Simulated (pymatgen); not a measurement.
# Reading strain from powder lines: CdC₄N₆H₈S₄

CdC₄N₆H₈S₄, triclinic, space group P1̄ (No. 2); a = 4.037 Å, b = 7.724 Å, c = 10.136 Å, α = 84.6°, β = 80.8° and γ = 75.3°. Kinematic patterns for Cu Kα radiation (1.5418 Å), computed for this cell and for copies with all axes scaled by −2.0 % and +2.0 %.

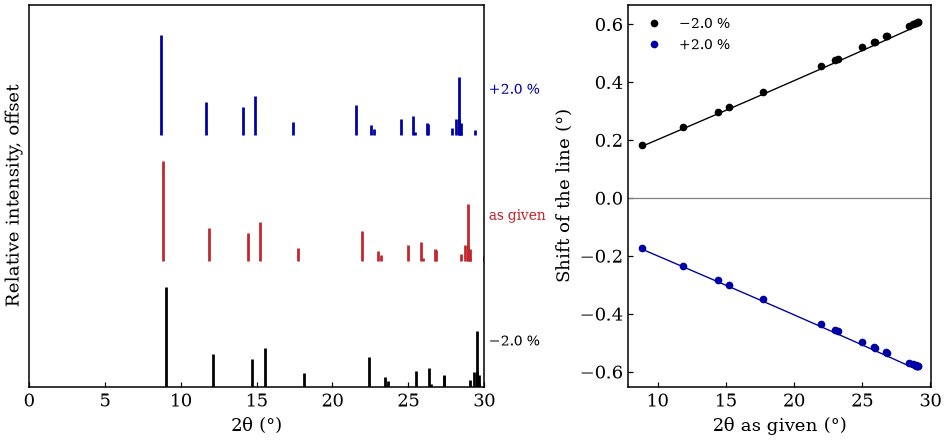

When every axis shrinks by 2.0 %, (001) at 8.85° moves by 0.18° and (022) at 29.06° by 0.61°. Differentiating Bragg's law gives Δ(2θ) = −2 tan θ · Δd/d (the curves on the right), so the same strain shifts lines at high angles most. That's why lattice constants are best taken from them.

What the underlying runs cost (pymatgen, X-ray powder pattern, CdH8C4S4N6): 3 runs, 4 to 6.1 s each, on 1 thread of Arm Neoverse N1, shared host.
